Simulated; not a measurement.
## Geometry relaxation, with input and output: Li₁₅MnF₁₆ (charge −1) (part 1 of 3)

- system: Li₁₅MnF₁₆ (defect cell, 32 atoms in the cell, total charge −1)
- method: DFT PBE, scalar-relativistic, plane waves, PAW, spin-polarised

The structure derives from a Materials Project entry. It belongs to a series of runs on one base structure; here: Mn on a Li site (a), charge -1, atoms relaxed at the host's cell, started again with a moment of 1 μB. Figures and captions count atoms from 1; the log counts them from 0 in places.

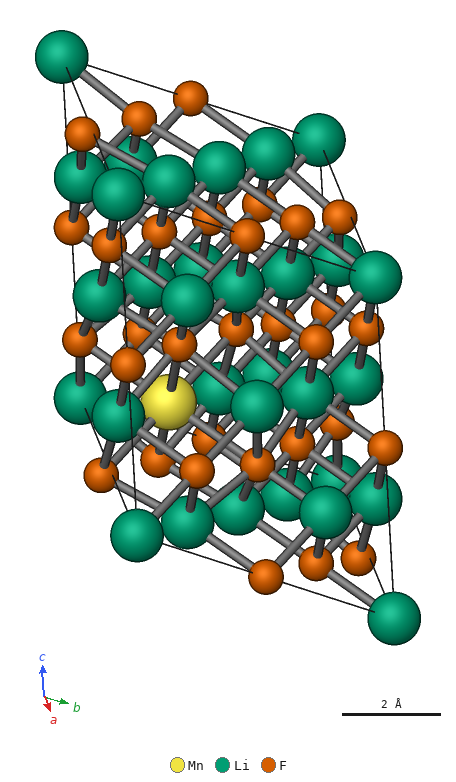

*The input geometry (ball-and-stick view of the cell of the calculation, seen at an oblique angle).*

**Input file**
```yaml
crystal:
  lattice:
    - [-4.0681815579, 4.0681815579, -4.0681815579]
    - [4.0681815579, -4.0681815579, -4.0681815579]
    - [-4.0681815579, -4.0681815579, 4.0681815579]
  atoms:
    - { symbol: Mn, position: [0.5, 0.25, 0.25], spin: 1.0 }
    - { symbol: Li, position: [0.2489176695, 0.25, 0.5010823305] }
    - { symbol: Li, position: [0.0, 0.25, 0.75] }
    - { symbol: Li, position: [0.7510823305, -0.0010823305, 0.25] }
    - { symbol: Li, position: [0.7510823305, 0.25, -0.0010823305] }
    - { symbol: Li, position: [0.5, -0.0010823305, 0.5010823305] }
    - { symbol: Li, position: [0.2489176695, -0.0010823305, 0.7478353389] }
    - { symbol: Li, position: [0.0, 0.75, 0.25] }
    - { symbol: Li, position: [0.9978353389, 0.9989176695, 0.9989176695] }
    - { symbol: Li, position: [0.7510823305, 0.7521646611, 0.5010823305] }
    - { symbol: Li, position: [0.5, 0.75, 0.75] }
    - { symbol: Li, position: [0.2489176695, 0.5010823305, 0.25] }
    - { symbol: Li, position: [0.2489176695, 0.7478353389, -0.0010823305] }
    - { symbol: Li, position: [0.0021646611, 0.5010823305, 0.5010823305] }
    - { symbol: Li, position: [0.7510823305, 0.5010823305, 0.7521646611] }
    - { symbol: Li, position: [0.5, 0.5010823305, -0.0010823305] }
    - { symbol: F, position: [0.7831151507, 0.25, 0.5331151507] }
    - { symbol: F, position: [0.5, 0.25, 0.75] }
    - { symbol: F, position: [0.2168848493, 0.25, -0.0331151507] }
    - { symbol: F, position: [0.0, 0.0, 0.5] }
    - { symbol: F, position: [0.0, 0.25, 0.25] }
    - { symbol: F, position: [0.75, 0.0, 0.75] }
    - { symbol: F, position: [0.5, -0.0331151507, -0.0331151507] }
    - { symbol: F, position: [0.25, 0.75, 0.5] }
    - { symbol: F, position: [0.2168848493, -0.0331151507, 0.25] }
    - { symbol: F, position: [0.0, 0.75, 0.75] }
    - { symbol: F, position: [0.75, 0.75, 0.0] }
    - { symbol: F, position: [0.5, 0.5331151507, 0.5331151507] }
    - { symbol: F, position: [0.5, 0.75, 0.25] }
    - { symbol: F, position: [0.25, 0.5, 0.75] }
    - { symbol: F, position: [0.0, 0.5, 0.0] }
    - { symbol: F, position: [0.7831151507, 0.5331151507, 0.25] }
  host:
    lattice:
      - [0.0, 2.0340907789, 2.0340907789]
      - [2.0340907789, 0.0, 2.0340907789]
      - [2.0340907789, 2.0340907789, 0.0]
    atoms:
      - { symbol: Li, position: [0.0, 0.0, 0.0] }
      - { symbol: F, position: [0.5, 0.5, 0.5] }
total_charge: -1
basis:
  ecutwfc: 420
  xc_grid: 2
kpoints:
  mp_grid: { grid: [2, 2, 2], shift: [0.5, 0.5, 0.5] }
hamiltonian:
  xc: pbe
scf:
  occupations: { method: gaussian, width: 0.01 }
output:
  forces: true
  stress: false
  eigenvalues: true
  populations: true
  charged_corrections:
    defect_position: [0.5, 0.25, 0.25]
    epsilon: [[11.1012, 0.0, 0.0], [0.0, 11.1012, 0.0], [0.0, 0.0, 11.1012]]
  write_density: true
  write_potential: true
  elf: true
  volumetric_format: npy
magnetization:
  spin_polarized: true
relax:
  adjacent_minimum: "off"
  f_tol: 0.025
  max_steps: 45
```

Launched with:
```bash
dft run input.yaml --threads 4 --pin off --max-ram 6144MiB --backend cpu --events-out ev --progress --plain --runs-dir out
```

**Output**
```
Engine: dft, x86_64-unknown-linux-gnu
Pseudopotentials: kind: paw
Pseudopotential: Mn, paw, valence charge 15, recommended cutoff 420 eV (normal), Mn.paw
Pseudopotential: Li, paw, valence charge 3, recommended cutoff 420 eV (normal), Li.paw
Pseudopotential: F, paw, valence charge 7, recommended cutoff 420 eV (normal), F.paw
Functional definition: PBE
  parameter kappa = 0.804
  parameter beta = 0.06672455060314922
  exchange = pbe_x(kappa = kappa, mu = beta*pi^2/3)
  correlation = pbe_c(beta = beta)
Crystal: 32 atoms, lattice volume = 269.315 Å³
Basis set: ecut = 420 eV, 5281 PW (Γ), exchange–correlation on 96×96×96 points (8 copies of the dense FFT grid, shifted against one another)
Bands: 119, of which v1, the nominal top of the filled ones, is band 87 counted from 1 (86 counted from 0)
Symmetry: 48 space group operations
Space group: Im-3m (ITA 229), of the structure as read, at distance tolerance 6.5e-5 Å
Magnetic group: BNS 229.140 (UNI 1642), of the structure as read, at distance tolerance 6.5e-5 Å
k-points: 2 of 8
Non-local potential: Mn, projectors of the file, l = 0: 3, l = 1: 2, l = 2: 3, l = 3: 1
Non-local potential: Li, projectors of the file, l = 0: 3, l = 1: 2, l = 2: 1
Non-local potential: F, projectors of the file, l = 0: 2, l = 1: 2, l = 2: 1
PAW form: soft (Blöchl's): semilocal exchange-correlation on the pseudo side does not see the compensation charge
PAW one-centre angular grid: Mn, 590 points (default); XC on 64 Gauss nodes
PAW one-centre angular grid: Li, 110 points (default); XC on 64 Gauss nodes
PAW one-centre angular grid: F, 110 points (default); XC on 64 Gauss nodes
Initial density: superposition of atomic densities (chi_scale 0.1, normalization cell, long waves kept (reshape's long-wave potential 0.68 eV rms))
Starting moments: Σ|m| = 1 μB on 1 of 32 sites
Initial wavefunctions: pseudopotential atomic-orbital guess
Functional: x = pbe(κ = 0.804, μ = 0.2195149727645171), c = pbe(β = 0.06672455060314922)
SCF iter   1: F=—  HF=-19955.870317 eV  |F-HF|=—  |Δ(HF+E_count)|=         —  Δρ=1.55e-1 (↑1.55e-1 ↓1.44e-1)  dr2=2.78e2  dr2_m=3.49e-1  M=1.242 μB ∫|m|=1.853 μB  β_m=0.30  ethr=3.10e-3  ⟨swp⟩=5.8  Hψ=1892  notcnv=0  defer=66
Mixer restart at iter 1: flushing history
preconditioner: auto → Resta (q_TF=auto, 2.534 Å⁻¹)  ε∞=3.3  [insulator: Δε(μ)=0.012 eV  Ē_g=17.491 eV  σ=0.010 eV  W_gap=0.60  n_scr=78 (ndim 8)  ℏωp=26.3 eV  f_vac=0.000  D(μ)=118.43/eV (n_scr^D=3150)  ε∞_Penn≈3.3]
spin=Collinear: Resta preconditioning applied to the charge; magnetization (m = ρ↑ − ρ↓) channel mixes plain (no charge-response kernel on spin).
SCF iter   2: F=—  HF=-19938.801942 eV  |F-HF|=—  |Δ(HF+E_count)|=    1.71e1  Δρ=2.98e-2 (↑2.69e-2 ↓2.98e-2)  dr2=7.33e0  dr2_m=8.13e-2  M=1.263 μB ∫|m|=1.293 μB  β_m=0.30  ethr=3.10e-3  ⟨swp⟩=4.5  Hψ=1282  notcnv=0  defer=108
SCF iter   3: F=—  HF=-19936.674477 eV  |F-HF|=—  |Δ(HF+E_count)|=    2.13e0  Δρ=2.04e-2 (↑2.00e-2 ↓2.04e-2)  dr2=5.03e0  dr2_m=6.78e-2  M=1.331 μB ∫|m|=1.362 μB  β_m=0.55  ethr=3.10e-3  ⟨swp⟩=2.5  Hψ=732  notcnv=0  defer=103
SCF iter   4: F=—  HF=-19935.266983 eV  |F-HF|=—  |Δ(HF+E_count)|=    1.41e0  Δρ=9.99e-3 (↑9.27e-3 ↓9.99e-3)  dr2=6.65e-1  dr2_m=1.30e-3  M=1.412 μB ∫|m|=1.469 μB  β_m=0.57  ethr=2.91e-3  ⟨swp⟩=3.8  Hψ=879  notcnv=0  defer=104
SCF iter   5: F=—  HF=-19935.399115 eV  |F-HF|=—  |Δ(HF+E_count)|=   1.32e-1  Δρ=7.19e-3 (↑3.86e-3 ↓7.19e-3)  dr2=2.32e-1  dr2_m=1.34e-2  M=1.608 μB ∫|m|=1.615 μB  β_m=0.78  ethr=3.85e-4  ⟨swp⟩=2.5  Hψ=597  notcnv=0  defer=100
SCF iter   6: F=—  HF=-19937.124362 eV  |F-HF|=—  |Δ(HF+E_count)|=         —  Δρ=4.50e-2 (↑4.50e-2 ↓4.05e-2)  dr2=1.79e-1  dr2_m=4.34e0  M=4.159 μB ∫|m|=4.160 μB  β_m=1.00  ethr=1.34e-4  ⟨swp⟩=2.5  Hψ=862  notcnv=0  defer=99
Mixer restart at iter 6: flushing history
SCF iter   7: F=—  HF=-19936.925374 eV  |F-HF|=—  |Δ(HF+E_count)|=   1.99e-1  Δρ=1.72e-2 (↑5.88e-3 ↓1.72e-2)  dr2=1.22e0  dr2_m=1.33e-1  M=5.000 μB ∫|m|=5.004 μB  β_m=0.78  ethr=2.89e-5  ⟨swp⟩=4.2  Hψ=918  notcnv=0  defer=99
SCF iter   8: F=—  HF=-19937.413969 eV  |F-HF|=—  |Δ(HF+E_count)|=   4.89e-1  Δρ=1.77e-2 (↑1.77e-2 ↓4.52e-3)  dr2=7.72e-1  dr2_m=1.24e-1  M=5.000 μB ∫|m|=5.008 μB  β_m=0.64  ethr=2.89e-5  ⟨swp⟩=3.8  Hψ=1098  notcnv=0  defer=99
SCF iter   9: F=—  HF=-19937.074158 eV  |F-HF|=—  |Δ(HF+E_count)|=   3.40e-1  Δρ=3.31e-3 (↑1.19e-3 ↓3.31e-3)  dr2=5.13e-2  dr2_m=5.44e-3  M=5.000 μB ∫|m|=5.008 μB  β_m=0.67  ethr=2.89e-5  ⟨swp⟩=4.2  Hψ=959  notcnv=0  defer=100
SCF iter  10: F=—  HF=-19937.072130 eV  |F-HF|=—  |Δ(HF+E_count)|=   2.03e-3  Δρ=5.34e-4 (↑4.52e-4 ↓5.34e-4)  dr2=1.04e-3  dr2_m=2.43e-4  M=5.000 μB ∫|m|=5.010 μB  β_m=0.63  ethr=2.89e-5  ⟨swp⟩=2.5  Hψ=895  notcnv=0  defer=99
SCF iter  11: F=—  HF=-19937.071666 eV  |F-HF|=—  |Δ(HF+E_count)|=   4.63e-4  Δρ=2.19e-4 (↑2.19e-4 ↓1.69e-4)  dr2=1.87e-4  dr2_m=1.45e-5  M=5.000 μB ∫|m|=5.010 μB  β_m=0.76  ethr=5.99e-7  ⟨swp⟩=2.0  Hψ=719  notcnv=0  defer=99
SCF iter  12: F=—  HF=-19937.071751 eV  |F-HF|=—  |Δ(HF+E_count)|=   8.47e-5  Δρ=3.21e-5 (↑3.21e-5 ↓2.63e-5)  dr2=3.49e-6  dr2_m=1.26e-6  M=5.000 μB ∫|m|=5.010 μB  β_m=0.79  ethr=1.08e-7  ⟨swp⟩=3.0  Hψ=862  notcnv=0  defer=97
SCF iter  13: F=-19937.071753 eV  HF=-19937.071754 eV  |F-HF|=1.00e-6  |Δ(HF+E_count)|=   2.62e-6  Δρ=2.21e-5 (↑2.21e-5 ↓1.23e-5)  dr2=1.63e-6  dr2_m=2.29e-7  M=5.000 μB ∫|m|=5.010 μB  ethr=2.02e-9  ⟨swp⟩=21.5  Hψ=4402  notcnv=0
SCF 1 converged in 13 iterations: F = -19937.071753 eV  dr2 = 1.63e-6
  greatest PAW one-centre occupation: 1.005 electrons in one spin orbital (limit 2), on the Mn atom at site 0 (counted from 0), in its partial waves of l = 1
relax step   1: F+E_penalty+E_count = -19937.07175265 eV  Δ(F+E_penalty+E_count) = +0.000e0 eV  max|allowed force component| = 2.907e-3 eV/Å  Δτ_max = 0.0000 Å  (13 SCF iters, dr2 threshold 1.56e-5 eV, accepted)
Initial density: handed on by an earlier stage of this run
Starting moments: Σ|m| = 1 μB on 1 of 32 sites; this step starts from the density that it was given
Initial wavefunctions: those handed on with the density
iter 1 solved again at ethr=9.06e-10 eV; its pass at ethr=3.10e-3 eV (dr2=1.57e-6 eV) is discarded
SCF iter   1: F=—  HF=-19937.071754 eV  |F-HF|=—  |Δ(HF+E_count)|=         —  Δρ=2.23e-5 (↑2.23e-5 ↓1.22e-5)  dr2=1.57e-6  dr2_m=2.55e-7  M=5.000 μB ∫|m|=5.010 μB  β_m=0.65  ethr=9.06e-10  ⟨swp⟩=1.0  Hψ=1128  notcnv=0
preconditioner: auto → Kerker (q_TF=auto, 2.303 Å⁻¹)  [metal: Δε(μ)=0.007 eV  Ē_g=14.384 eV  σ=0.010 eV  W_gap=0.38  n_scr=54 (ndim 8)  ℏωp=23.0 eV  f_vac=0.000  D(μ)=129.87/eV (n_scr^D=3780)]
spin=Collinear: Kerker preconditioning applied to the charge; magnetization (m = ρ↑ − ρ↓) channel mixes plain (no charge-response kernel on spin).
SCF iter   2: F=—  HF=-19937.071754 eV  |F-HF|=—  |Δ(HF+E_count)|=   2.51e-7  Δρ=6.30e-6 (↑4.78e-6 ↓6.30e-6)  dr2=2.80e-7  dr2_m=7.02e-9  M=5.000 μB ∫|m|=5.010 μB  β_m=0.43  ethr=9.06e-10  ⟨swp⟩=2.0  Hψ=826  notcnv=0
SCF iter   3: F=—  HF=-19937.071754 eV  |F-HF|=—  |Δ(HF+E_count)|=   2.44e-9  Δρ=3.99e-6 (↑2.40e-6 ↓3.99e-6)  dr2=1.20e-7  dr2_m=1.28e-8  M=5.000 μB ∫|m|=5.010 μB  β_m=0.71  ethr=1.62e-10  ⟨swp⟩=2.0  Hψ=826  notcnv=0
SCF iter   4: F=-19937.071754 eV  HF=-19937.071754 eV  |F-HF|=3.98e-8  |Δ(HF+E_count)|=   6.22e-8  Δρ=2.52e-6 (↑2.52e-6 ↓2.13e-6)  dr2=5.63e-8  dr2_m=2.17e-10  M=5.000 μB ∫|m|=5.010 μB  ethr=5.78e-11  ⟨swp⟩=7.2  Hψ=2320  notcnv=0
SCF 2 converged in 4 iterations: F = -19937.071754 eV  dr2 = 5.63e-8
relax step   2: F+E_penalty+E_count = -19937.07175365 eV  Δ(F+E_penalty+E_count) = -1.007e-6 eV  max|allowed force component| = 2.898e-3 eV/Å  Δτ_max = 0.0000 Å  (4 SCF iters, accepted)
```

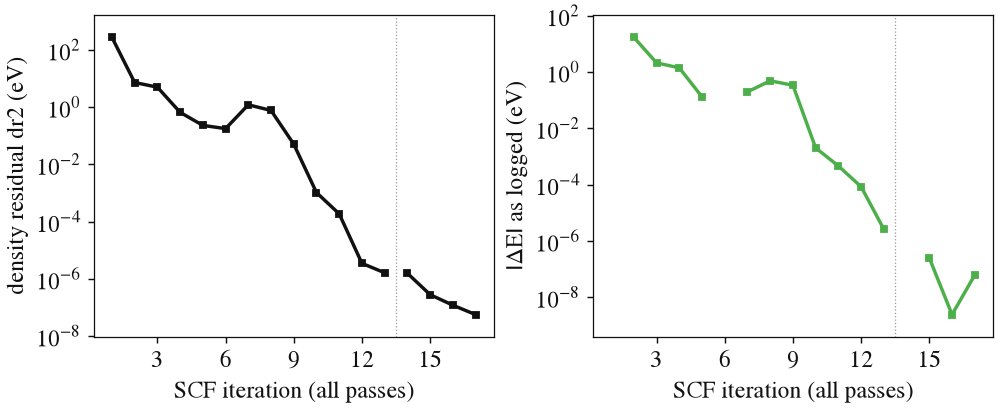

*Convergence of the self-consistent field: density residual dr2 and size of the energy change against the SCF iteration. The dotted lines part the SCF passes of the relaxation: geometry steps, rejected trials and re-solves on a re-selected basis.*

The passes take 13 and 4 iterations.

```
SCF converged after 4 iterations
Magnetization: 5.0000 μB (89.0000 up, 84.0000 down)
Absolute magnetization: 5.0101 μB (∫|ρ↑−ρ↓|, with the PAW one-centre terms)
Spin contamination: 0.0186 ħ² per cell (⟨S²⟩ above its minimum at these occupations)
Per-site moments (μB) at R_I (Å): [(3.503535878767809, 0.9502051637428507), (0.004725284435260828, 0.8354377721643856), (0.0032867641579499627, 0.7279197288908987), (0.00472528443526128, 0.8354377721643854), (0.004725284435260925, 0.8354377721643854), (0.004725284435261122, 0.8354377721643852), (0.004725284435261266, 0.8354377721643856), (0.0032867641579498908, 0.7279197288908993), (0.004725284435261141, 0.8354377721643858), (0.004725284435261011, 0.8354377721643858), (0.003286764157950025, 0.7279197288908977), (0.0047252844352610734, 0.8354377721643854), (0.004725284435261027, 0.8354377721643854), (0.0047252844352612235, 0.8354377721643856), (0.00472528443526128, 0.8354377721643858), (0.0047252844352612495, 0.8354377721643858), (0.04711870176513, 0.7279197288908987), (0.006595897969679204, 0.8390781727419694), (0.047118701765129944, 0.7279197288908993), (0.0018955484342774145, 0.8354377721643854), (0.006595897969680433, 0.8390781727419693), (0.0018955484342774347, 0.8354377721643852), (0.04711870176513002, 0.7279197288909005), (0.001895548434277542, 0.8354377721643854), (0.04711870176513009, 0.7279197288908993), (0.006595897969679322, 0.8390781727419694), (0.0018955484342774997, 0.8354377721643858), (0.04711870176513013, 0.7279197288908977), (0.0065958979696793575, 0.8390781727419694), (0.001895548434277562, 0.8354377721643854), (0.0018955484342774928, 0.8354377721643858), (0.04711870176513007, 0.7279197288908994)]
Free energy (F): -19937.071754 eV
Harris-Foulkes:  -19937.071754 eV  (|F-HF|=3.98e-8)
Internal energy: -19937.065260 eV  (E = F + TS)
E sigma→0 (E₀):  -19937.068507 eV
Entropy (-TS):   -0.006494 eV (-0.203 meV/atom)
Fermi energy:    9.741156 eV
```

The PBE relaxation behind this (32 atoms in its input) took 3.1 s of wall time on 4 threads of AMD EPYC 9R45 (Zen 5), with a peak memory of 0.98 GiB. The machine was shared, and the program was a development build.
